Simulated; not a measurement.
# Magnetic order in a calculation of GdGe₂

GdGe₂ in the tetragonal space group I4₁/amd. Collinear spins, PBEsol+U. Arrows show the moments; their direction in space is only a way to draw them. Other atoms are drawn small. Thin lines mark a cell that repeats in the calculation.

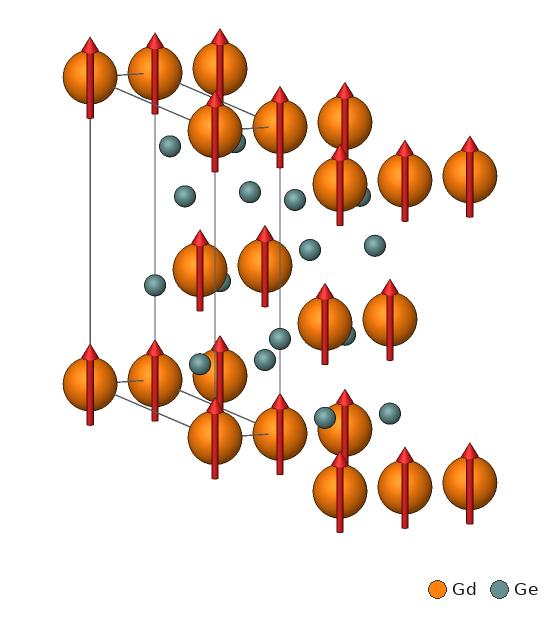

The Gd atoms carry 7.08 μB each, as the program attributes them to the atoms. All Gd moments point the same way: the order is ferromagnetic. Whether this order is the lowest in energy takes runs of other orders to tell.

Run time: 1.7 min on 4 threads of Arm Neoverse V1, shared host (SCF, PBEsol+U, spin-polarised, GdGe2, 6 atoms, k-mesh 14×14×14, cutoff 420 eV).
